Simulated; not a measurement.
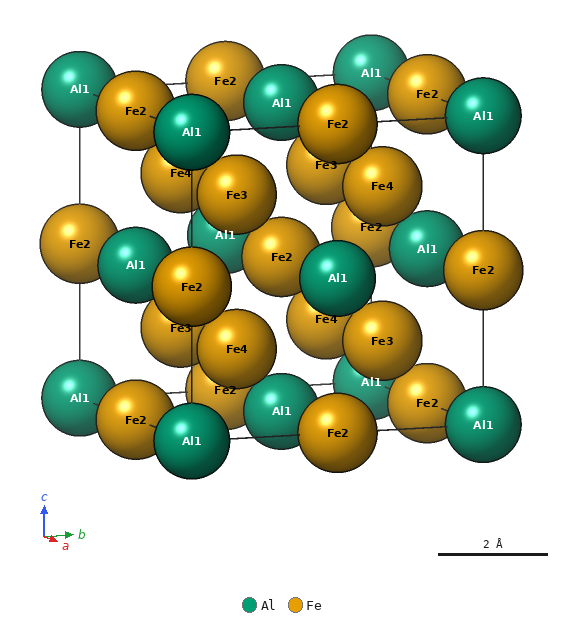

Figure 1. The input geometry (spheres-only view of the cell 4 times as large as that of the calculation, set on its symmetry axes, seen slightly off an axis; atoms are numbered from 1 in the order of the input).

**AlFe₃: band-structure calculation (part 1 of 2)**

AlFe₃ (Fm-3m, 4 atoms in the cell), computed with DFT, PBE, PAW with the program's default frozen-core files, scalar-relativistic, spin-polarised.

The structure derives from a Materials Project entry. It belongs to a series of runs on one base structure; here: exchange couplings and spin waves by the force theorem, PAW files. Figures and captions count atoms from 1; the log counts them from 0 in places.

### Input file
```yaml
crystal:
  lattice:
    - [0.0, 2.8871421494, 2.8871421494]
    - [2.8871421494, 0.0, 2.8871421494]
    - [2.8871421494, 2.8871421494, 0.0]
  atoms:
    - { symbol: Al, position: [0.0, 0.0, 0.0] }
    - { symbol: Fe, position: [0.5, 0.5, 0.5], spin: 2.4 }
    - { symbol: Fe, position: [0.25, 0.25, 0.25], spin: 2.0 }
    - { symbol: Fe, position: [0.75, 0.75, 0.75], spin: 2.0 }
magnetization:
  spin_polarized: true
kpoints:
  mp_grid: { grid: [8, 8, 8] }
  band_path:
    path:
      - [0.0, 0.0, 0.0]
      - [0.5, 0.0, 0.5]
      - [0.625, 0.25, 0.625]
      - [0.375, 0.375, 0.75]
      - [0.0, 0.0, 0.0]
      - [0.5, 0.5, 0.5]
      - [0.5, 0.25, 0.75]
      - [0.5, 0.0, 0.5]
    npoints: 8
scf:
  occupations: { method: fermi_dirac, width: 0.05 }
  lower_state_search: "off"
hamiltonian:
  xc: pbe
  pseudopotentials: { kind: paw }
output:
  eigenvalues: false
  eigenstates:
    nscf_kmesh: { grid: [8, 8, 8] }
    top_band: c42
    exchange_couplings: { magnetic: [{ species: Fe }] }
  write_density: true
  write_potential: true
  elf: true
  volumetric_format: npy
```

Launch command:
```bash
dft run input.yaml --threads 2 --pin off --max-ram 6144MiB --backend cpu --events-out ev --progress --plain --runs-dir out
```

### The program's output
```
settings of this run that can trade accuracy for cost: output.eigenvalues: false. Do not mix this run's numbers with those of runs without the same settings; the input reference describes each key
Engine: dft, x86_64-unknown-linux-gnu
Pseudopotentials: kind: paw
Pseudopotential: Al, paw, valence charge 3, recommended cutoff 420 eV (normal), Al.paw
Pseudopotential: Fe, paw, valence charge 16, recommended cutoff 420 eV (normal), Fe.paw
Functional definition: PBE
  parameter kappa = 0.804
  parameter beta = 0.06672455060314922
  exchange = pbe_x(kappa = kappa, mu = beta*pi^2/3)
  correlation = pbe_c(beta = beta)
Crystal: 4 atoms, lattice volume = 48.132 Å³
Basis set: ecut = 420 eV, 941 PW (Γ)
Bands: 35, of which v1, the nominal top of the filled ones, is band 26 counted from 1 (25 counted from 0)
Symmetry: 48 space group operations
Space group: Fm-3m (ITA 225), of the structure as read, at distance tolerance 3.6e-5 Å
Magnetic group: BNS 225.116 (UNI 1618), of the structure as read, at distance tolerance 3.6e-5 Å
k-points: 29 of 512
Non-local potential: Al, projectors of the file, l = 0: 2, l = 1: 2, l = 2: 1
Non-local potential: Fe, projectors of the file, l = 0: 3, l = 1: 2, l = 2: 3, l = 3: 1
PAW form: soft (Blöchl's): semilocal exchange-correlation on the pseudo side does not see the compensation charge
PAW one-centre angular grid: Al, 110 points (default); XC on 64 Gauss nodes
PAW one-centre angular grid: Fe, 590 points (default); XC on 64 Gauss nodes
Initial density: superposition of atomic densities (chi_scale 0.1, normalization cell)
Starting moments: Σ|m| = 6.4 μB on 3 of 4 sites
Initial wavefunctions: pseudopotential atomic-orbital guess
Functional: x = pbe(κ = 0.804, μ = 0.2195149727645171), c = pbe(β = 0.06672455060314922)
iter 1 solved again at ethr=2.09e-3 eV; its pass at ethr=3.10e-3 eV (dr2=1.06e0 eV) is discarded
SCF iter   1: F=—  HF=-13979.605371 eV  |F-HF|=—  |Δ(HF+E_count)|=         —  Δρ=4.20e-2 (↑2.00e-2 ↓4.20e-2)  dr2=1.07e0  dr2_m=1.84e-1  M=5.836 μB ∫|m|=6.076 μB  β_m=0.30  ethr=2.09e-3  ⟨swp⟩=1.1  Hψ=9402  notcnv=0
preconditioner: auto → Kerker (q_TF=auto, 2.755 Å⁻¹)  [metal: Δε(μ)=0.001 eV  Ē_g=6.658 eV  σ=0.050 eV  W_gap=0.01  n_scr=14 (ndim 8)  ℏωp=27.8 eV  f_vac=0.000  D(μ)=4.27/eV (n_scr^D=58)]
spin=Collinear: Kerker preconditioning applied to the charge; magnetization (m = ρ↑ − ρ↓) channel mixes plain (no charge-response kernel on spin).
SCF iter   2: F=—  HF=-13979.719129 eV  |F-HF|=—  |Δ(HF+E_count)|=   1.14e-1  Δρ=3.81e-2 (↑2.44e-2 ↓3.81e-2)  dr2=1.38e0  dr2_m=1.29e-1  M=6.007 μB ∫|m|=6.287 μB  β_m=1.00  ethr=2.09e-3  ⟨swp⟩=2.0  Hψ=2687  notcnv=0
SCF iter   3: F=—  HF=-13979.766338 eV  |F-HF|=—  |Δ(HF+E_count)|=   4.72e-2  Δρ=2.72e-2 (↑1.10e-2 ↓2.72e-2)  dr2=6.49e-1  dr2_m=4.69e-2  M=5.869 μB ∫|m|=6.401 μB  β_m=0.30  ethr=2.09e-3  ⟨swp⟩=2.0  Hψ=2858  notcnv=0  defer=79
SCF iter   4: F=—  HF=-13979.667118 eV  |F-HF|=—  |Δ(HF+E_count)|=   9.92e-2  Δρ=9.05e-3 (↑9.05e-3 ↓8.87e-3)  dr2=6.05e-2  dr2_m=2.72e-2  M=5.968 μB ∫|m|=6.509 μB  β_m=1.00  ethr=1.27e-3  ⟨swp⟩=2.0  Hψ=2428  notcnv=0  defer=109
SCF iter   5: F=—  HF=-13979.674151 eV  |F-HF|=—  |Δ(HF+E_count)|=   7.03e-3  Δρ=6.51e-3 (↑6.51e-3 ↓2.56e-3)  dr2=1.54e-2  dr2_m=3.70e-3  M=5.998 μB ∫|m|=6.594 μB  β_m=1.00  ethr=1.19e-4  ⟨swp⟩=2.1  Hψ=3204  notcnv=0  defer=109
SCF iter   6: F=—  HF=-13979.683181 eV  |F-HF|=—  |Δ(HF+E_count)|=   9.03e-3  Δρ=2.45e-3 (↑2.45e-3 ↓8.69e-4)  dr2=2.00e-3  dr2_m=6.67e-4  M=6.008 μB ∫|m|=6.626 μB  β_m=0.30  ethr=3.02e-5  ⟨swp⟩=1.5  Hψ=2364  notcnv=0  defer=109
Mixer restart at iter 6: flushing history
spin-set hold released at iteration 6 (site moments contracting): the magnetisation degrees of freedom join the quasi-Newton model from the next iteration; the mixer history was flushed
SCF iter   7: F=—  HF=-13979.699377 eV  |F-HF|=—  |Δ(HF+E_count)|=   1.62e-2  Δρ=1.97e-3 (↑1.97e-3 ↓1.66e-3)  dr2=1.92e-3  dr2_m=8.57e-4  M=6.013 μB ∫|m|=6.641 μB  β_m=0.65  ethr=3.92e-6  ⟨swp⟩=2.3  Hψ=3088  notcnv=0  defer=109
SCF iter   8: F=—  HF=-13979.728139 eV  |F-HF|=—  |Δ(HF+E_count)|=   2.88e-2  Δρ=1.38e-2 (↑7.58e-3 ↓1.38e-2)  dr2=2.06e-1  dr2_m=6.23e-3  M=6.061 μB ∫|m|=6.700 μB  β_m=0.31  ethr=3.77e-6  ⟨swp⟩=2.2  Hψ=3873  notcnv=0  defer=109  recentre
SCF iter   9: F=—  HF=-13979.715333 eV  |F-HF|=—  |Δ(HF+E_count)|=   1.28e-2  Δρ=1.37e-3 (↑1.37e-3 ↓1.26e-3)  dr2=8.06e-5  dr2_m=7.35e-4  M=6.038 μB ∫|m|=6.684 μB  β_m=0.72  ethr=3.77e-6  ⟨swp⟩=2.1  Hψ=4011  notcnv=0  defer=123
SCF iter  10: F=—  HF=-13979.716676 eV  |F-HF|=—  |Δ(HF+E_count)|=   1.34e-3  Δρ=5.89e-4 (↑3.30e-4 ↓5.89e-4)  dr2=1.73e-4  dr2_m=5.96e-5  M=6.061 μB ∫|m|=6.728 μB  β_m=0.72  ethr=1.58e-7  ⟨swp⟩=2.4  Hψ=3570  notcnv=0  defer=126
SCF iter  11: F=—  HF=-13979.716694 eV  |F-HF|=—  |Δ(HF+E_count)|=   1.84e-5  Δρ=3.81e-4 (↑3.29e-4 ↓3.81e-4)  dr2=1.20e-4  dr2_m=2.07e-5  M=6.059 μB ∫|m|=6.725 μB  β_m=0.69  ethr=1.58e-7  ⟨swp⟩=2.3  Hψ=3222  notcnv=0  defer=126
SCF iter  12: F=—  HF=-13979.716681 eV  |F-HF|=—  |Δ(HF+E_count)|=   1.29e-5  Δρ=2.77e-4 (↑5.00e-5 ↓2.77e-4)  dr2=2.87e-5  dr2_m=1.17e-5  M=6.060 μB ∫|m|=6.725 μB  β_m=0.84  ethr=1.58e-7  ⟨swp⟩=2.0  Hψ=2551  notcnv=0  defer=126
SCF iter  13: F=—  HF=-13979.716682 eV  |F-HF|=—  |Δ(HF+E_count)|=   7.61e-7  Δρ=5.94e-5 (↑3.98e-5 ↓5.94e-5)  dr2=3.72e-6  dr2_m=1.81e-7  M=6.060 μB ∫|m|=6.726 μB  β_m=0.92  ethr=5.63e-8  ⟨swp⟩=1.4  Hψ=2005  notcnv=0  defer=126
SCF iter  14: F=—  HF=-13979.716682 eV  |F-HF|=—  |Δ(HF+E_count)|=   8.34e-8  Δρ=2.35e-5 (↑2.35e-5 ↓1.31e-5)  dr2=4.18e-7  dr2_m=2.11e-8  M=6.060 μB ∫|m|=6.726 μB  β_m=0.96  ethr=7.30e-9  ⟨swp⟩=1.0  Hψ=1916  notcnv=0  defer=126
SCF iter  15: F=-13979.716682 eV  HF=-13979.716682 eV  |F-HF|=3.37e-9  |Δ(HF+E_count)|=   7.36e-8  Δρ=2.12e-6 (↑2.12e-6 ↓2.00e-6)  dr2=5.11e-9  dr2_m=2.28e-10  M=6.060 μB ∫|m|=6.726 μB  ethr=1.96e-10  ⟨swp⟩=5.1  Hψ=6083  notcnv=0
SCF 1 converged in 15 iterations: F = -13979.716682 eV  dr2 = 5.11e-9
  greatest PAW one-centre occupation: 1.002 electrons in one spin orbital (limit 2), on the Fe atom at site 1 (counted from 0), in its partial waves of l = 1
```

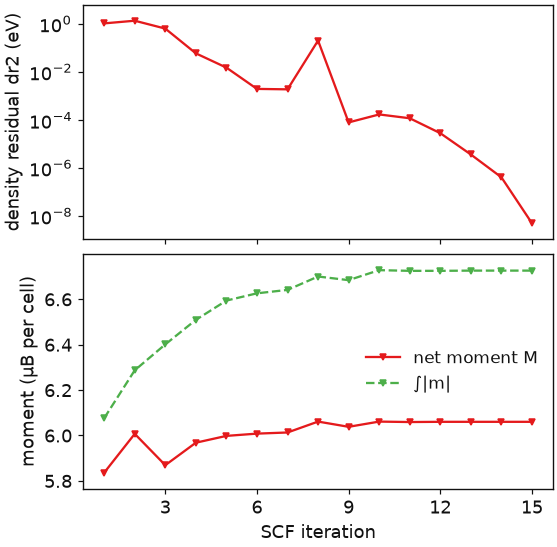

Figure 2. Convergence of the self-consistent field: density residual dr2 and magnetic moment against the SCF iteration. The residual falls unevenly and jumps up by a factor of two or more 2 times on the way down. The net moment goes from 5.8 to 6.1 μB per cell.

```
NSCF: frozen V_eff on 57 k-points
NSCF: frozen V_eff on 29 k-points
Exchange couplings: 0 of 2 parts done
Exchange couplings: 1 of 2 parts done
Exchange couplings: 0 of 4 parts done
Exchange couplings: 1 of 4 parts done
Exchange couplings: 2 of 4 parts done
Exchange couplings: 3 of 4 parts done
SCF converged after 15 iterations
Magnetization: 6.0603 μB (28.5301 up, 22.4699 down)
Absolute magnetization: 6.7266 μB (∫|ρ↑−ρ↓|, with the PAW one-centre terms)
Spin contamination: 0.1469 ħ² per cell (⟨S²⟩ above its minimum at these occupations)
Per-site moments (μB) at R_I (Å): [(-0.0860014448175962, 1.0313896088583474), (2.4173540890486733, 1.0313896088583476), (1.9658023536354374, 1.0313896088583479), (1.9658023536354368, 1.0313896088583474)]
Free energy (F): -13979.716682 eV
Harris-Foulkes:  -13979.716682 eV  (|F-HF|=3.37e-9)
Internal energy: -13979.686250 eV  (E = F + TS)
E sigma→0 (E₀):  -13979.701466 eV
Entropy (-TS):   -0.030431 eV (-7.608 meV/atom)
Fermi energy:    15.736865 eV
--- Per-component energies (eV) ---
  E_band       = -733.784997
  E_kinetic    = 1077.935667
  E_local      = -7466.413789  (includes V_loc(G=0)·N_el)
  E_nonlocal   = 666.669815
  E_hartree    = 3187.814515
  E_xc         = -394.214540
  E_vxc        = -485.390521  (∫ρ·V_xc dr)
  E_paw        = -4567.533166  (= ΣΔE_a)
  E_vpaw       = -902.210021  (= ΣTr[D̂ρ^β])
  E_aug_tail   = 0.002547  (compensation charges beyond the density's cutoff)
  E_ewald      = -6483.947300
  E_smearing   = -0.030431  (= −TS)
  E_closure    = 0.000000  (closes the sum)
  Σ components = -13979.716682   (vs F -13979.716682, Δ=0.00e0)
--- Band table (eV; the first three rows and the last of 58) ---
  k-point 0 ↑: bands = ["-72.4277", "-72.0137", "-72.0051", "-38.4863", "-38.4863", "-38.4863", "-38.0944", "-38.0944", "-38.0944", "-38.0334", "-38.0334", "-38.0334", "6.2104", "11.6868", "11.6868", "12.1446", "12.1446", "12.1446", "12.9928", "12.9928", "12.9928", "14.6077", "14.6077", "14.8000", "14.8000", "14.8000", "15.1345", "15.1345", "21.2613", "21.2613", "21.2613", "21.5222", "21.5222", "21.5222", "22.2842"]
  k-point 1 ↑: bands = ["-72.4273", "-72.0136", "-72.0055", "-38.4875", "-38.4875", "-38.4864", "-38.0918", "-38.0918", "-38.0890", "-38.0391", "-38.0348", "-38.0348", "6.4324", "11.6694", "11.6694", "12.0300", "12.2898", "12.2898", "12.9788", "12.9797", "12.9797", "14.5728", "14.5728", "14.6032", "14.6801", "14.6801", "15.1652", "15.1652", "19.3063", "20.6965", "20.6965", "21.6467", "22.0245", "22.0245", "23.2228"]
  k-point 2 ↑: bands = ["-72.4263", "-72.0133", "-72.0068", "-38.4905", "-38.4905", "-38.4861", "-38.0851", "-38.0851", "-38.0764", "-38.0530", "-38.0386", "-38.0386", "7.0790", "11.6798", "11.6984", "11.6984", "12.5605", "12.5605", "12.7723", "12.9916", "12.9916", "14.2941", "14.3156", "14.3156", "14.6153", "14.6153", "15.1559", "15.1559", "17.3024", "20.2702", "20.2702", "21.3902", "21.6567", "21.6567", "23.8009"]
```

Cost: the run behind this (4 atoms in its input) took 71 s (wall time) on 2 threads of Intel Xeon Platinum 8488C (Sapphire Rapids), with a peak memory of 0.93 GiB. The host was shared, so the time is rough. The program was a development build.
